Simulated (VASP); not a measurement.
# AlN: structure and properties in VASP, part 2 of 5

Aim: relax AlN with r2SCAN, compute its properties on that cell and hold them against experiment. Left out of this account: 1 further run (core levels: core levels are not valid at this level). The start is a cell from a database of measured crystal structures.

VASP 6.6.1, plane waves and PAW; the level of theory is named at each step.

So far. Step 2 (Relaxing cell and atoms (r2SCAN)): It ends with a largest force of 0.007 eV/Å and a pressure of -0.06 GPa. The volume lies -0.4 % from that of the database's start, which holds the thermal and zero-point expansion of its experiment. The relaxed cell has a = 3.106, c = 4.974 Å (conventional setting).

**3. Density, ELF and potential (r2SCAN)**

Level of this step: r2SCAN; plane waves and PAW (Al, N) (VASP).

A single point on the relaxed cell gives a clean self-consistent state, with density, ELF and potential written out.

INCAR

```
SYSTEM = AlN
PREC = Accurate
ENCUT = 520
EDIFF = 1E-06
NELM = 100
ISMEAR = 0
SIGMA = 0.05
LREAL = .FALSE.
ALGO = Normal
METAGGA = R2SCAN
LASPH = .TRUE.
NBANDS = 14
LORBIT = 11
LWAVE = .FALSE.
LCHARG = .TRUE.
ISIF = 2
LELF = .TRUE.
LVHAR = .TRUE.
```

POSCAR

```
AlN
1.0
    3.1057024824      0.0000000000      0.0000000000
   -1.5528512412      2.6896172464      0.0000000000
    0.0000000000      0.0000000000      4.9738875170
Al N
2 2
Direct
    0.6666666667      0.3333333333      0.0000683508
    0.3333333333      0.6666666667      0.5000683508
    0.6666666667      0.3333333333      0.3819316492
    0.3333333333      0.6666666667      0.8819316492
```

KPOINTS

```
Automatic mesh
0
Gamma
8 8 5
0 0 0
```

Potentials, in the order of the species: Al and N (PBE family, release 64).

Run with:

```bash
mpirun -np 4 vasp_std
```

The log of the run:

```text
[banner, memory and clock lines left out]
running    4 mpi-ranks, on    1 nodes
 distrk:  each k-point on    4 cores,    1 groups
 distr:  one band on    1 cores,    4 groups

 POSCAR found type information on POSCAR AlN
 POSCAR found :  2 types and       4 ions
 [... a notice as in an earlier step ...]

 LDA part: xc-table for (None), standard interpolation
|                                                                             |
|           W    W    AA    RRRRR   N    N  II  N    N   GGGG   !!!           |
|           W    W   A  A   R    R  NN   N  II  NN   N  G    G  !!!           |
|           W    W  A    A  R    R  N N  N  II  N N  N  G       !!!           |
|           W WW W  AAAAAA  RRRRR   N  N N  II  N  N N  G  GGG   !            |
|           WW  WW  A    A  R   R   N   NN  II  N   NN  G    G                |
|           W    W  A    A  R    R  N    N  II  N    N   GGGG   !!!           |
|                                                                             |
|     The number of bands has been changed from the values supplied in        |
|     The orbitals not found in the WAVECAR file will be initialized with     |
|     random numbers, which is usually adequate. For correlated               |
|     calculations, however, you should redo the groundstate calculation.     |
|     I found NBANDS = 14. Now, NBANDS = 16.                                  |
|                                                                             |

 POSCAR, INCAR and KPOINTS ok, starting setup
 FFT: planning ... GRIDC
 FFT: planning ... GRID_SOFT
 FFT: planning ... GRID
 WAVECAR not read
 entering main loop
       N       E                     dE             d eps       ncg     rms          rms(c)
DAV:   1     0.332887103601E+02    0.33289E+02   -0.77624E+03   960   0.935E+02
DAV:   2    -0.433744004296E+02   -0.76663E+02   -0.70576E+02  1344   0.196E+02
DAV:   3    -0.470962361142E+02   -0.37218E+01   -0.37096E+01  1232   0.444E+01
DAV:   4    -0.471198840920E+02   -0.23648E-01   -0.23646E-01  1216   0.405E+00
DAV:   5    -0.471202132658E+02   -0.32917E-03   -0.32917E-03  1200   0.485E-01    0.126E+01
DAV:   6    -0.381427622528E+02    0.89775E+01   -0.82160E+00  1112   0.204E+01    0.517E+00
DAV:   7    -0.384152946311E+02   -0.27253E+00   -0.12264E+00  1200   0.732E+00    0.337E+00
DAV:   8    -0.384643469662E+02   -0.49052E-01   -0.68831E-02  1000   0.267E+00    0.888E-01
DAV:   9    -0.384558677841E+02    0.84792E-02   -0.18747E-02  1256   0.111E+00    0.209E-01
DAV:  10    -0.384563868222E+02   -0.51904E-03   -0.21394E-03  1112   0.310E-01    0.962E-02
DAV:  11    -0.384563134947E+02    0.73327E-04   -0.10855E-04  1272   0.843E-02    0.248E-02
DAV:  12    -0.384563145028E+02   -0.10081E-05   -0.63275E-06  1136   0.192E-02    0.181E-02
DAV:  13    -0.384563091239E+02    0.53789E-05   -0.59217E-06  1176   0.199E-02    0.927E-03
DAV:  14    -0.384563075301E+02    0.15938E-05   -0.44618E-07   560   0.610E-03    0.367E-03
DAV:  15    -0.384563073680E+02    0.16211E-06   -0.29137E-08   576   0.208E-03
   1 F= -.38456307E+02 E0= -.38456307E+02  d E =-.117090E-18
```

It took 16 s on 4 MPI ranks of Intel Xeon Platinum 8259CL at 2.50GHz (Skylake/Cascade Lake), shared host; peak memory 0.48 GiB.

Parts of OUTCAR (step 3):

```text
  LATTYP: Found a hexagonal cell.
 ALAT       =     3.1057024824
 C/A-ratio  =     1.6015338060

 Found     30 irreducible k-points:

   k-points           NKPTS =     30   k-points in BZ     NKDIM =     30   number of bands    NBANDS=     16

   ENCUT  =  520.0 eV  38.22 Ry    6.18 a.u.   5.77  5.77  9.25*2*pi/ulx,y,z

   NELECT =      16.0000    total number of electrons

 E-fermi :   6.2320

 k-point     1 :       0.0000    0.0000    0.0000
  band No.  band energies     occupation
    ...
      4       5.0435      2.00000
      5       5.0435      2.00000
      6       5.7065      2.00000
      7       5.7065      2.00000
      8       5.9394      2.00000
      9      10.8687      0.00000
     10      13.4824      0.00000
     11      17.5692      0.00000
     12      17.9831      0.00000
     13      17.9831      0.00000
    ...

 k-point     2 :       0.1250   -0.0000    0.0000
  band No.  band energies     occupation
    ...
      4       4.1776      2.00000
      5       4.7962      2.00000
      6       4.8941      2.00000
      7       5.6694      2.00000
      8       5.8462      2.00000
      9      11.7001      0.00000
     10      14.2286      0.00000
     11      16.6118      0.00000
     12      16.9119      0.00000
     13      18.5846      0.00000
    ...

  Total       -0.0229713     -0.0229713     -0.0035072      0.0000000     -0.0000000      0.0000000
  in kB       -0.8858298     -0.8858298     -0.1352456      0.0000000     -0.0000000      0.0000000
  external PRESSURE =      -0.6356351 kB  Pullay stress =       0.0000000 kB

  energy-cutoff  :      520.00
  volume of cell :       41.55
      direct lattice vectors                 reciprocal lattice vectors
     3.105702482  0.000000000  0.000000000     0.321988344  0.185900057  0.000000000
    -1.552851241  2.689617246  0.000000000     0.000000000  0.371800114  0.000000000
     0.000000000  0.000000000  4.973887517     0.000000000  0.000000000  0.201049983

 POSITION                                       TOTAL-FORCE (eV/Angst)
 -----------------------------------------------------------------------------------
      1.55285      0.89654      0.00034        -0.000000     -0.000000      0.007269
     -0.00000      1.79308      2.48728         0.000000      0.000000      0.007269
      1.55285      0.89654      1.89969         0.000000      0.000000     -0.007269
     -0.00000      1.79308      4.38663         0.000000      0.000000     -0.007269
 -----------------------------------------------------------------------------------
    total drift:                               -0.000000     -0.000000     -0.018547

  FREE ENERGIE OF THE ION-ELECTRON SYSTEM (eV)
  ---------------------------------------------------
  free  energy   TOTEN  =       -38.4563073680 eV

  energy  without entropy=      -38.4563073680  energy(sigma->0) =      -38.45630737

 total charge
# of ion       s       p       d       tot
------------------------------------------
    1        0.368   0.451   0.000   0.818
    2        0.368   0.451   0.000   0.818
    3        1.230   2.674   0.000   3.905
    4        1.230   2.674   0.000   3.905
--------------------------------------------------
tot          3.196   6.250   0.000   9.446

[... 4 parts as in an earlier step ...]

[... 6 further parts left out ...]
```

This step gave:

```
SCF cycles   : 15
bands        : 16
Fermi energy : 6.232 eV
pressure     : -0.06356 GPa
```

Valence electrons inside each PAW sphere by angular momentum. Sphere charges, by row:

```csv
atom,s (e),p (e),d (e),tot (e)
Al1,0.368,0.451,0,0.818
Al2,0.368,0.451,0,0.818
N3,1.23,2.674,0,3.905
N4,1.23,2.674,0,3.905
```

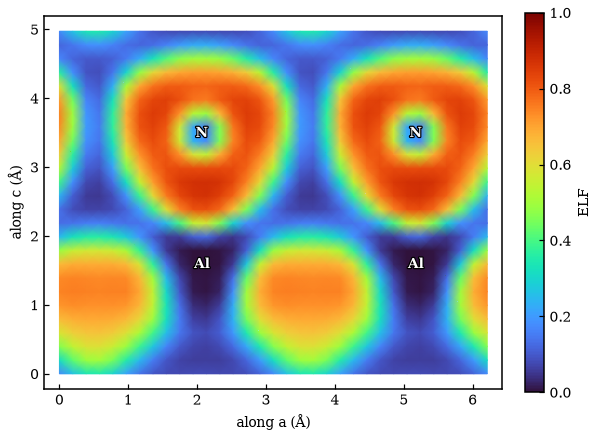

ELF in the ac plane at fractional y = 0.333, with atoms of Al and N within 0.2 Å of it. It is the smooth field of the valence electrons, not physical close to the nuclei. The map starts off the cell's origin, so that atoms lie inside it.

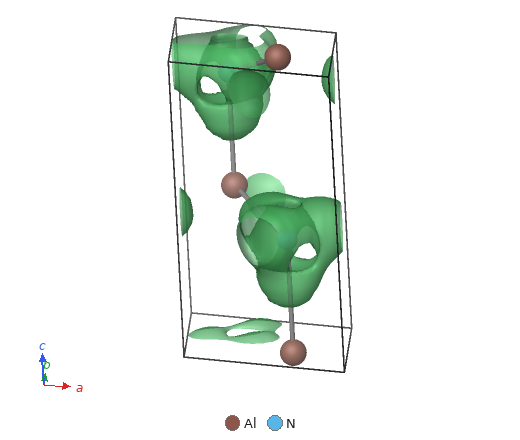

Surface of ELF = 0.81.

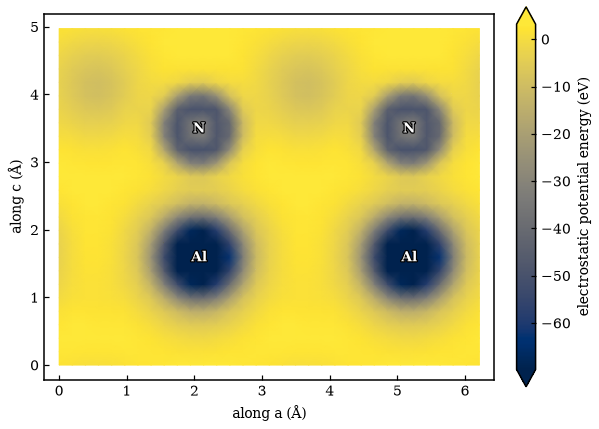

Electrostatic potential energy in the ac plane at fractional y = 0.333, with atoms of Al and N within 0.2 Å of it. With pseudopotentials it is smooth inside the atoms' cores, unlike the true potential. The map starts off the cell's origin, so that atoms lie inside it.

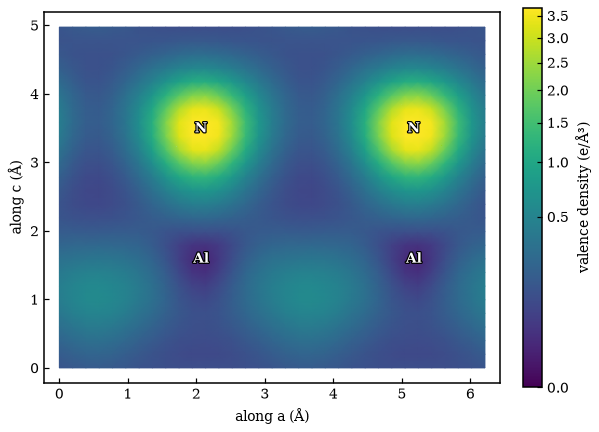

Valence density in the ac plane at fractional y = 0.333, with atoms of Al and N within 0.2 Å of it. It is the smooth field of the valence electrons, not physical close to the nuclei. The map starts off the cell's origin, so that atoms lie inside it. The colour scale is stretched toward low values.

In this run the pressure is -0.06 GPa, small enough to go on.

**4. Bands along the symmetry lines (r2SCAN)**

The mesh alone shows little of the dispersion and can miss band extrema, so KPOINTS_OPT adds a path through the symmetry points after the self-consistent cycle.

INCAR

```
SYSTEM = AlN
PREC = Accurate
ENCUT = 520
EDIFF = 1E-06
NELM = 100
ISMEAR = 0
SIGMA = 0.05
LREAL = .FALSE.
ALGO = Normal
METAGGA = R2SCAN
LASPH = .TRUE.
NBANDS = 22
LORBIT = 11
LWAVE = .FALSE.
LCHARG = .FALSE.
KPAR = 4
```

POSCAR is that of step 3.

KPOINTS is that of step 3.

KPOINTS_OPT

```
Line mode
16
Line-mode
Reciprocal
  0.00000000   0.00000000   0.00000000 GAMMA
  0.50000000   0.00000000   0.00000000 M

  0.50000000   0.00000000   0.00000000 M
  0.33333333   0.33333333   0.00000000 K

  0.33333333   0.33333333   0.00000000 K
  0.00000000   0.00000000   0.00000000 GAMMA

  0.00000000   0.00000000   0.00000000 GAMMA
  0.00000000   0.00000000   0.50000000 A

  0.00000000   0.00000000   0.50000000 A
  0.50000000   0.00000000   0.50000000 L

  0.50000000   0.00000000   0.50000000 L
  0.33333333   0.33333333   0.50000000 H

  0.33333333   0.33333333   0.50000000 H
  0.00000000   0.00000000   0.50000000 A

  0.50000000   0.00000000   0.50000000 L
  0.50000000   0.00000000   0.00000000 M

  0.33333333   0.33333333   0.00000000 K
  0.33333333   0.33333333   0.50000000 H
```

Run with:

```bash
mpirun -np 4 vasp_std
```

The log of the run:

```text
[banner, memory and clock lines left out]
running    4 mpi-ranks, on    1 nodes
 distrk:  each k-point on    1 cores,    4 groups
 distr:  one band on    1 cores,    1 groups

 POSCAR found type information on POSCAR AlN
 POSCAR found :  2 types and       4 ions
 [... a notice as in an earlier step ...]

 LDA part: xc-table for (None), standard interpolation
 POSCAR, INCAR and KPOINTS ok, starting setup
 FFT: planning ... GRIDC
 FFT: planning ... GRID_SOFT
 FFT: planning ... GRID
 WAVECAR not read
 entering main loop
       N       E                     dE             d eps       ncg     rms          rms(c)
DAV:   1     0.265369260911E+02    0.26537E+02   -0.72527E+03  1320   0.678E+02
DAV:   2    -0.440448001014E+02   -0.70582E+02   -0.66259E+02  1652   0.165E+02
DAV:   3    -0.471002273466E+02   -0.30554E+01   -0.30374E+01  1668   0.315E+01
DAV:   4    -0.471199224174E+02   -0.19695E-01   -0.19693E-01  1536   0.279E+00
DAV:   5    -0.471202144274E+02   -0.29201E-03   -0.29201E-03  1656   0.344E-01    0.126E+01
DAV:   6    -0.381426271174E+02    0.89776E+01   -0.56403E+00  1572   0.148E+01    0.510E+00
DAV:   7    -0.384175134251E+02   -0.27489E+00   -0.11081E+00  1590   0.549E+00    0.338E+00
DAV:   8    -0.384643819685E+02   -0.46869E-01   -0.58412E-02  1374   0.195E+00    0.996E-01
DAV:   9    -0.384558527517E+02    0.85292E-02   -0.12996E-02  1628   0.821E-01    0.204E-01
DAV:  10    -0.384563495319E+02   -0.49678E-03   -0.16957E-03  1524   0.223E-01    0.793E-02
DAV:  11    -0.384563105884E+02    0.38943E-04   -0.37652E-05  1644   0.434E-02    0.253E-02
DAV:  12    -0.384563158106E+02   -0.52221E-05   -0.29602E-06  1488   0.105E-02    0.321E-02
DAV:  13    -0.384563086960E+02    0.71146E-05   -0.50735E-06  1518   0.162E-02    0.892E-03
DAV:  14    -0.384563075515E+02    0.11445E-05   -0.52431E-07   828   0.462E-03    0.642E-03
DAV:  15    -0.384563075356E+02    0.15906E-07   -0.77152E-08   780   0.232E-03
   1 F= -.38456308E+02 E0= -.38456308E+02  d E =-.484506E-14
 Start KPOINTS_OPT (optional k-point list driver)
k-point batch [1-30\144]
       N       E                     dE             ncg
DAV:   1     0.217966101632E+04   -0.12133E+05     1320
DAV:   2     0.296551266117E+03   -0.18831E+04     1648
DAV:   3     0.218866443768E+03   -0.77685E+02     1644
DAV:   4     0.218338903531E+03   -0.52754E+00     1524
DAV:   5     0.218329930286E+03   -0.89732E-02     1652
DAV:   6     0.218329722417E+03   -0.20787E-03     1500
DAV:   7     0.218329716973E+03   -0.54443E-05     1650
DAV:   8     0.218329716830E+03   -0.14243E-06     1166
[...]
k-point batch [121-144\144]
       N       E                     dE             ncg
DAV:   1     0.515285711499E+04   -0.14586E+05     1056
DAV:   2     0.374039031715E+04   -0.14125E+04     1368
DAV:   3     0.368601702124E+04   -0.54373E+02     1352
DAV:   4     0.368561129366E+04   -0.40573E+00     1212
DAV:   5     0.368560402140E+04   -0.72723E-02     1314
DAV:   6     0.368560385049E+04   -0.17091E-03     1214
DAV:   7     0.368560384600E+04   -0.44943E-05     1308
DAV:   8     0.368560384589E+04   -0.10394E-06      916
```

Wall time 64 s (4 MPI ranks); peak memory 0.7 GiB; 4.2 min of CPU time.

OUTCAR, selected parts (step 4):

```text
 Found     30 irreducible k-points:

   k-points           NKPTS =     30   k-points in BZ     NKDIM =     30   number of bands    NBANDS=     22

   NELECT =      16.0000    total number of electrons

 E-fermi :   6.1823

 k-point     1 :       0.0000    0.0000    0.0000
  band No.  band energies     occupation
    ...
      4       5.0434      2.00000
      5       5.0434      2.00000
      6       5.7064      2.00000
      7       5.7064      2.00000
      8       5.9393      2.00000
      9      10.8687      0.00000
     10      13.4825      0.00000
     11      17.5691      0.00000
     12      17.9832      0.00000
     13      17.9832      0.00000
    ...

 k-point     2 :       0.1250   -0.0000    0.0000
  band No.  band energies     occupation
    ...
      4       4.1775      2.00000
      5       4.7961      2.00000
      6       4.8940      2.00000
      7       5.6693      2.00000
      8       5.8461      2.00000
      9      11.7000      0.00000
     10      14.2286      0.00000
     11      16.6118      0.00000
     12      16.9119      0.00000
     13      18.5847      0.00000
    ...

  Total       -0.0209006     -0.0209006     -0.0014657      0.0000000      0.0000000     -0.0000000
  in kB       -0.8059758     -0.8059758     -0.0565220      0.0000000      0.0000000     -0.0000000
  external PRESSURE =      -0.5561579 kB  Pullay stress =       0.0000000 kB

 POSITION                                       TOTAL-FORCE (eV/Angst)
 -----------------------------------------------------------------------------------
      1.55285      0.89654      0.00034        -0.000000      0.000000      0.007251
     -0.00000      1.79308      2.48728         0.000000     -0.000000      0.007251
      1.55285      0.89654      1.89969         0.000000     -0.000000     -0.007251
     -0.00000      1.79308      4.38663        -0.000000     -0.000000     -0.007251
 -----------------------------------------------------------------------------------
    total drift:                               -0.000000     -0.000000     -0.018505

  FREE ENERGIE OF THE ION-ELECTRON SYSTEM (eV)
  ---------------------------------------------------
  free  energy   TOTEN  =       -38.4563075356 eV

  energy  without entropy=      -38.4563075356  energy(sigma->0) =      -38.45630754

[... 9 parts as in an earlier step ...]

[... 5 further parts left out ...]
```

Numbers from this step:

```
bands                             : 22
Fermi energy                      : 6.182 eV
pressure                          : -0.05562 GPa
least gap on mesh and path        : 4.929 eV
least direct gap on mesh and path : 4.929 eV
```

Electronic bands along the path, in eV, zero at the valence-band top; v1 is the highest filled band, c1 the lowest empty one:

```csv
point,v4,v3,v2,v1,c1,c2,c3,c4
Γ,-0.90,-0.23,-0.23,0.00,4.93,7.54,11.63,12.04
M,-3.40,-2.15,-1.78,-0.72,6.45,6.56,9.06,11.27
K,-3.81,-2.53,-2.42,-2.42,5.69,9.16,10.58,10.58
Γ,-0.90,-0.23,-0.23,0.00,4.93,7.54,11.63,12.04
A,-0.57,-0.57,-0.57,-0.57,7.27,7.27,11.33,11.33
L,-1.51,-1.51,-1.40,-1.40,6.00,6.00,10.15,10.15
H,-3.93,-3.93,-0.81,-0.81,8.15,8.15,8.65,8.65
A,-0.57,-0.57,-0.57,-0.57,7.27,7.27,11.33,11.33
jump to L,-1.51,-1.51,-1.40,-1.40,6.00,6.00,10.15,10.15
M,-3.40,-2.15,-1.78,-0.72,6.45,6.56,9.06,11.27
jump to K,-3.81,-2.53,-2.42,-2.42,5.69,9.16,10.58,10.58
H,-3.93,-3.93,-0.81,-0.81,8.15,8.15,8.65,8.65
```

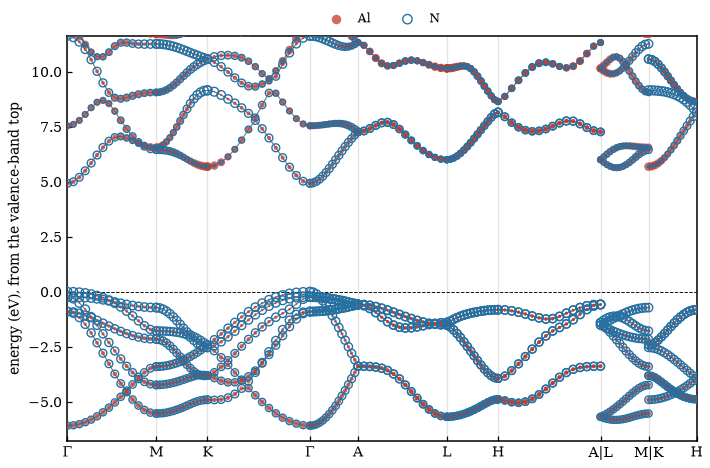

Electronic bands along the path; dots are coloured as in the legend, and their area grows with the weight.

The path finds the gap of the mesh within 0.02 eV, so the mesh comes close to both band edges.

[end of part 2 of 5]

[Lines on the potential files, build, host, timing and source positions are cut from VASP's logs without a mark.]

[Logs are printed without paths, hosts, clocks, repeated set-up lines and the standing remarks that a program may print on its own settings, such as how far it seeks lower states.]

[Hosts, paths, dates, database ids (printed as entryN), source tags and the programs' standing remarks are cut or masked in the printed files.]

[A measured line is paired with the nearest computed mode of its activity, which favours agreement.]

[In band tables of VASP the shares of atoms and orbitals are scaled to a sum of 1 inside the atoms' spheres.]
